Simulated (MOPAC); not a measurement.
# AM1 run of C8H16 (trans-1-ethyl-2-methylcyclopentane)

Aim: the adiabatic ionisation energy of C8H16 (trans-1-ethyl-2-methylcyclopentane) at AM1, from 2 runs. 

Program for the calculation: MOPAC 23.2.5.

16 further runs of the same task are left out: 16 set aside as unsound or not needed.

**Measured values to compare with.**

From CRC Handbook of Chemistry and Physics, for the gas at 298.15 K: heat of formation -37.3 kcal/mol.

The results are compared with them further down.

## Step 1: The system as given

C8H16 has 24 atoms, charge 0, and is taken as a singlet. As SMILES, `CC[C@@H]1CCC[C@H]1C`. All atoms were displaced at random from a relaxed shape. The run starts from this shape.

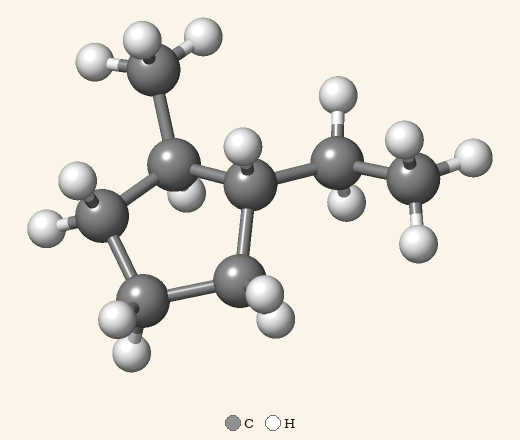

Viewed from a chosen angle; carbon grey, hydrogen white.

## Step 2: A structure relaxation at AM1

c8h16.mop

```
gradients disp cycles=300 precise gnorm=0.05 am1 aux(precision=6) threads=1
optimise of C8H16

C     -2.215094    -1.819546    -0.182322
C     -0.689596    -1.588126    -0.065740
C     -0.354736    -0.100060     0.123671
C     -0.714325     0.765591    -1.101383
C      0.299322     1.928464    -1.126719
C      1.267922     1.626065     0.036932
C      1.165989     0.122886     0.304863
C      1.678503    -0.261859     1.680860
H     -2.610777    -1.350874    -1.035669
H     -2.714117    -1.429732     0.715346
H     -2.420320    -2.891934    -0.234998
H     -0.203760    -1.972958    -0.970087
H     -0.310546    -2.169216     0.782174
H     -0.860811     0.271925     0.997896
H     -1.751032     1.131823    -1.013197
H     -0.629912     0.176832    -2.004631
H      0.831035     1.954707    -2.085632
H     -0.211997     2.876721    -0.974310
H      0.946134     2.193626     0.914360
H      2.301238     1.953534    -0.214595
H      1.688572    -0.394457    -0.472535
H      1.134547     0.243688     2.473595
H      1.650173    -1.321836     1.806909
H      2.734071     0.023449     1.755176
```

Run with:

```bash
$ mopac c8h16.mop
```

c8h16.out:

```text
MOPAC v23.2.5
AM1 CALCULATION RESULTS
[...]
 *  GNORM      - EXIT WHEN GRADIENT NORM DROPS BELOW 0.050
[...]
           Empirical Formula: C8 H16  =    24 atoms
      MOLECULAR POINT GROUP   :   C1
[...]
 CYCLE:     1 TIME:   0.008 TIME LEFT:  2.00D  GRAD.:   173.912 HEAT: -34.28462
[...]
 CYCLE:    86 TIME:   0.008 TIME LEFT:  2.00D  GRAD.:     0.040 HEAT: -45.52005
[...]
     SCF FIELD WAS ACHIEVED
[...]
                              SUM =        -45.52005 KCAL/MOL = FINAL HEAT OF FORMATION
          TOTAL ENERGY            =      -1246.27676 EV
          ELECTRONIC ENERGY       =      -6698.71501 EV
          CORE-CORE REPULSION     =       5452.43825 EV
          COSMO AREA              =        171.48 SQUARE ANGSTROMS
          COSMO VOLUME            =        174.06 CUBIC ANGSTROMS
          GRADIENT NORM           =          0.04047          =       0.00826 PER ATOM
          IONIZATION POTENTIAL    =         10.945060 EV
          HOMO LUMO ENERGIES (EV) =        -10.945  3.544
          NO. OF FILLED LEVELS    =         24
          MOLECULAR WEIGHT        =        112.2144         POINT GROUP:  C1
[...]
                             CARTESIAN COORDINATES
   1    C       -2.136889944    -1.872035142    -0.231206964
   2    C       -0.656420953    -1.592187059    -0.193991399
   3    C       -0.359222231    -0.142434354     0.136526704
   4    C       -0.785962394     0.817211659    -0.974290381
   5    C        0.262705805     1.918377931    -1.050110689
   6    C        1.422594988     1.515058848    -0.149914457
   7    C        1.142902897     0.097463739     0.349446613
   8    C        1.553909784    -0.091165205     1.788707771
   9    H       -2.639807277    -1.219943500    -0.986317751
  10    H       -2.601966608    -1.675909907     0.765133517
  11    H       -2.323062741    -2.938875204    -0.503460965
  12    H       -0.198270029    -1.854747494    -1.184252020
  13    H       -0.170796469    -2.245849332     0.579261622
[...]
              NET ATOMIC CHARGES AND DIPOLE CONTRIBUTIONS
  ATOM NO.   TYPE          CHARGE      No. of ELECS.   s-Pop       p-Pop
    1          C          -0.210727        4.2107     1.22421     2.98651
    2          C          -0.152157        4.1522     1.21690     2.93526
    3          C          -0.103705        4.1037     1.21687     2.88684
    4          C          -0.154119        4.1541     1.22376     2.93035
    5          C          -0.156945        4.1569     1.22154     2.93540
    6          C          -0.155020        4.1550     1.22390     2.93112
    7          C          -0.105461        4.1055     1.21445     2.89101
    8          C          -0.204140        4.2041     1.22525     2.97889
    9          H           0.073018        0.9270     0.92698
   10          H           0.071614        0.9284     0.92839
   11          H           0.071169        0.9288     0.92883
   12          H           0.079045        0.9210     0.92096
[...]
 DIPOLE           X         Y         Z       TOTAL
 POINT-CHG.    -0.003    -0.041     0.026     0.048
 HYBRID        -0.000     0.009    -0.000     0.009
 SUM           -0.003    -0.032     0.025     0.041
[...]
 * JOB ENDED NORMALLY *
[...]
```

It took 0.87 s on 1 thread of AMD EPYC 7R43 (Zen 3), shared host.

Step by step:

| step | energy from the first frame kept (eV) | largest force (eV/Å) |
| --- | --- | --- |
| 0 | 0.0000 | 2.8768 |
| 4 | -0.4051 | 0.3727 |
| 8 | -0.4171 | 0.2088 |
| 12 | -0.4226 | 0.3011 |
| 16 | -0.4280 | 0.3568 |
| 20 | -0.4389 | 0.3133 |
| 24 | -0.4558 | 0.1263 |
| 28 | -0.4663 | 0.1536 |
| 32 | -0.4774 | 0.1700 |
| 36 | -0.4813 | 0.0460 |
| 40 | -0.4839 | 0.0553 |
| 44 | -0.4854 | 0.0343 |
| 48 | -0.4860 | 0.0138 |
| 52 | -0.4862 | 0.0164 |
| 56 | -0.4868 | 0.0152 |
| 60 | -0.4870 | 0.0080 |
| 64 | -0.4871 | 0.0079 |
| 68 | -0.4872 | 0.0063 |
| 72 | -0.4872 | 0.0020 |
| 76 | -0.4872 | 0.0029 |
| 80 | -0.4872 | 0.0028 |
| 84 | -0.4872 | 0.0009 |
| 85 | -0.4872 | 0.0008 |

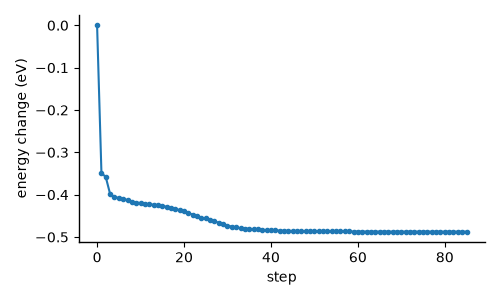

Energy along the run.

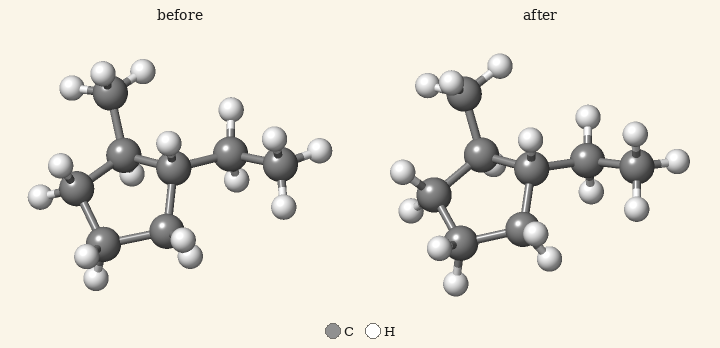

Before and after, at one scale.

After the run. Some bond lengths: C1–C2 1.507 Å, C2–C3 1.516 Å, C3–C4 1.529 Å, C4–C5 1.523 Å, C5–C6 1.523 Å, C3–C7 1.536 Å, C6–C7 1.529 Å, C7–C8 1.509 Å, C1–H9 1.117 Å, C1–H10 1.117 Å, C1–H11 1.117 Å, C2–H12 1.122 Å, C2–H13 1.123 Å, C3–H14 1.125 Å, C4–H15 1.118 Å, C4–H16 1.120 Å. Some angles: C1–C2–C3 112.1°, C2–C3–C4 112.8°, C2–C3–C7 111.8°, C4–C3–C7 106.0°, C3–C4–C5 107.3°, C4–C5–C6 107.7°, C5–C6–C7 107.4°, C3–C7–C6 106.2°, C3–C7–C8 112.3°, C6–C7–C8 112.2°.

## Step 3: The doublet cation: a geometry optimisation at AM1

calc.mop

```
CYCLES=300 DOUBLET GNORM=0.05 DISP UHF CHARGE=1 AM1 AUX(PRECISION=9) THREADS=1
C8H16 optimise

C     -2.136890 +1    -1.872035 +1    -0.231207 +1
C     -0.656421 +1    -1.592187 +1    -0.193991 +1
C     -0.359222 +1    -0.142434 +1     0.136527 +1
C     -0.785962 +1     0.817212 +1    -0.974290 +1
C      0.262706 +1     1.918378 +1    -1.050111 +1
C      1.422595 +1     1.515059 +1    -0.149914 +1
C      1.142903 +1     0.097464 +1     0.349447 +1
C      1.553910 +1    -0.091165 +1     1.788708 +1
H     -2.639807 +1    -1.219943 +1    -0.986318 +1
H     -2.601967 +1    -1.675910 +1     0.765134 +1
H     -2.323063 +1    -2.938875 +1    -0.503461 +1
H     -0.198270 +1    -1.854747 +1    -1.184252 +1
H     -0.170796 +1    -2.245849 +1     0.579262 +1
H     -0.907576 +1     0.128344 +1     1.080726 +1
H     -1.798531 +1     1.239541 +1    -0.759680 +1
H     -0.851615 +1     0.276342 +1    -1.952479 +1
H      0.610312 +1     2.054325 +1    -2.104728 +1
H     -0.168267 +1     2.895279 +1    -0.715778 +1
H      1.507422 +1     2.222709 +1     0.713449 +1
H      2.392320 +1     1.549798 +1    -0.704984 +1
H      1.718342 +1    -0.630784 +1    -0.286670 +1
H      1.010269 +1     0.620792 +1     2.455988 +1
H      1.323821 +1    -1.132061 +1     2.122612 +1
H      2.650459 +1     0.086167 +1     1.903705 +1
```

Run with:

```bash
$ mopac calc.mop
```

calc.out (excerpt; [...] marks lines left out):

```text
MOPAC v23.2.5
AM1 CALCULATION RESULTS
[...]
 *  GNORM      - EXIT WHEN GRADIENT NORM DROPS BELOW 0.050
[...]
           Empirical Formula: C8 H16  =    24 atoms
      MOLECULAR POINT GROUP   :   C1
[...]
 CYCLE:     1 TIME:   0.047 TIME LEFT:  2.00D  GRAD.:   124.875 HEAT:  198.9752
[...]
 CYCLE:    88 TIME:   0.008 TIME LEFT:  2.00D  GRAD.:     0.047 HEAT:  191.8595
[...]
     SCF FIELD WAS ACHIEVED
[...]
                              SUM =        191.85950 KCAL/MOL = FINAL HEAT OF FORMATION
          TOTAL ENERGY            =      -1235.98301 EV
          ELECTRONIC ENERGY       =      -6682.69358 EV
          CORE-CORE REPULSION     =       5446.71057 EV
          COSMO AREA              =        172.01 SQUARE ANGSTROMS
          COSMO VOLUME            =        174.46 CUBIC ANGSTROMS
          GRADIENT NORM           =          0.04682          =       0.00956 PER ATOM
          IONIZATION POTENTIAL    =         14.964551 EV
          ALPHA SOMO LUMO (EV)    =        -15.000 -3.341
          BETA  SOMO LUMO (EV)    =        -14.965 -9.471
          NO. OF ALPHA ELECTRONS  =         24
          NO. OF BETA  ELECTRONS  =         23
          MOLECULAR WEIGHT        =        112.2144         POINT GROUP:  C1
[...]
                             CARTESIAN COORDINATES
[...]
              NET ATOMIC CHARGES AND DIPOLE CONTRIBUTIONS
  ATOM NO.   TYPE          CHARGE      No. of ELECS.   s-Pop       p-Pop
    1          C          -0.223105        4.2231     1.22504     2.99806
    2          C          -0.161542        4.1615     1.21982     2.94172
    3          C          -0.113536        4.1135     1.22362     2.88992
    4          C          -0.183669        4.1837     1.23781     2.94586
    5          C          -0.115246        4.1152     1.24960     2.86564
    6          C          -0.189018        4.1890     1.23618     2.95284
    7          C          -0.110395        4.1104     1.21976     2.89064
    8          C          -0.221676        4.2217     1.22745     2.99423
    9          H           0.064113        0.9359     0.93589
   10          H           0.091654        0.9083     0.90835
   11          H           0.108480        0.8915     0.89152
   12          H           0.087869        0.9121     0.91213
[...]
                    (S**2)  =    0.754365
[...]
 * JOB ENDED NORMALLY *
[...]
```

It took 1.4 s on 1 thread of AMD EPYC 7R43 (Zen 3), shared host.

The path in brief:

| step | energy from the first frame kept (eV) | largest force (eV/Å) |
| --- | --- | --- |
| 0 | 0.0000 | 3.6231 |
| 4 | -0.1966 | 2.1261 |
| 8 | -0.2871 | 0.2770 |
| 12 | -0.2919 | 0.1258 |
| 16 | -0.2947 | 0.0566 |
| 20 | -0.2977 | 0.0692 |
| 24 | -0.2999 | 0.0523 |
| 28 | -0.3014 | 0.0501 |
| 32 | -0.3026 | 0.0344 |
| 36 | -0.3036 | 0.1204 |
| 40 | -0.3048 | 0.0611 |
| 44 | -0.3062 | 0.0378 |
| 48 | -0.3076 | 0.0411 |
| 52 | -0.3082 | 0.0129 |
| 56 | -0.3083 | 0.0104 |
| 60 | -0.3083 | 0.0034 |
| 64 | -0.3084 | 0.0105 |
| 68 | -0.3085 | 0.0050 |
| 72 | -0.3085 | 0.0034 |
| 76 | -0.3085 | 0.0055 |
| 80 | -0.3086 | 0.0027 |
| 84 | -0.3086 | 0.0036 |
| 87 | -0.3086 | 0.0007 |

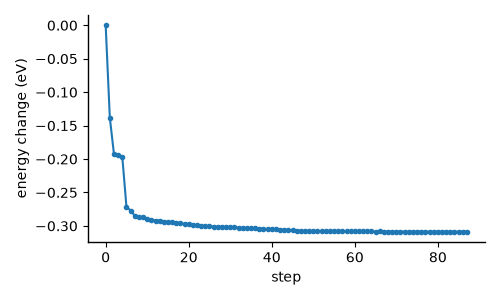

Energy along the run.

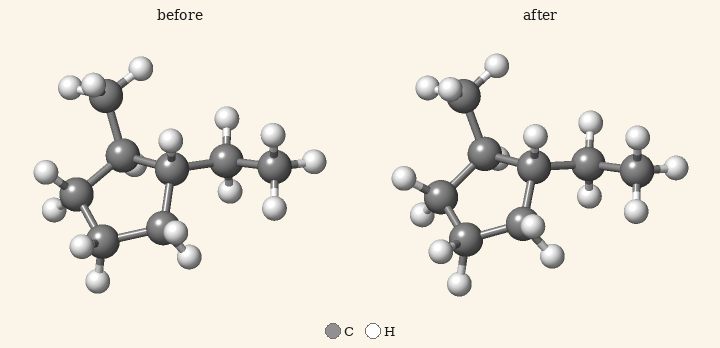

Before and after, at one scale.

After the run. Some bond lengths: C1–C2 1.507 Å, C2–C3 1.519 Å, C3–C4 1.525 Å, C4–C5 1.474 Å, C5–C6 1.479 Å, C3–C7 1.542 Å, C6–C7 1.528 Å, C7–C8 1.509 Å, C1–H9 1.117 Å, C1–H10 1.117 Å, C1–H11 1.118 Å, C2–H12 1.122 Å, C2–H13 1.124 Å, C3–H14 1.128 Å, C4–H15 1.132 Å, C4–H16 1.148 Å. Some angles: C1–C2–C3 112.3°, C2–C3–C4 112.7°, C2–C3–C7 111.8°, C4–C3–C7 106.2°, C3–C4–C5 108.3°, C4–C5–C6 109.9°, C5–C6–C7 107.9°, C3–C7–C6 106.4°, C3–C7–C8 112.1°, C6–C7–C8 112.0°.

## Step 4: Outcome

Level: AM1.

| quantity | value |
| --- | --- |
| run 1, AM1: total energy at the end | -45.79983 Eh |
| run 1, AM1: dipole moment | 0.04 D |
| run 1, AM1: HOMO energy | -10.95 eV |
| run 1, AM1: LUMO energy | 3.54 eV |
| run 1, AM1: HOMO–LUMO gap | 14.49 eV |
| run 1, AM1: heat of formation | -45.5 kcal/mol |
| doublet cation: total energy at the end | -45.42154 Eh |
| doublet cation: HOMO energy (over α and β) | -14.96 eV |
| doublet cation: LUMO energy (over α and β) | -9.47 eV |
| doublet cation: heat of formation | 191.9 kcal/mol |
| doublet cation: ⟨S²⟩ | 0.754 |
| adiabatic ionisation energy (to the doublet cation, no zero-point term) | 10.294 eV |

In words: The adiabatic ionisation energy (to the doublet cation, no zero-point term) is 10.29 eV (237 kcal/mol). The optimisation (run 1, AM1) took 85 steps and changed the energy by -0.487 eV. The measured heat of formation at 298 K is -37.3 kcal/mol (CRC Handbook of Chemistry and Physics); the method is off by -8.2 kcal/mol. The optimisation (doublet cation) took 87 steps and changed the energy by -0.309 eV.
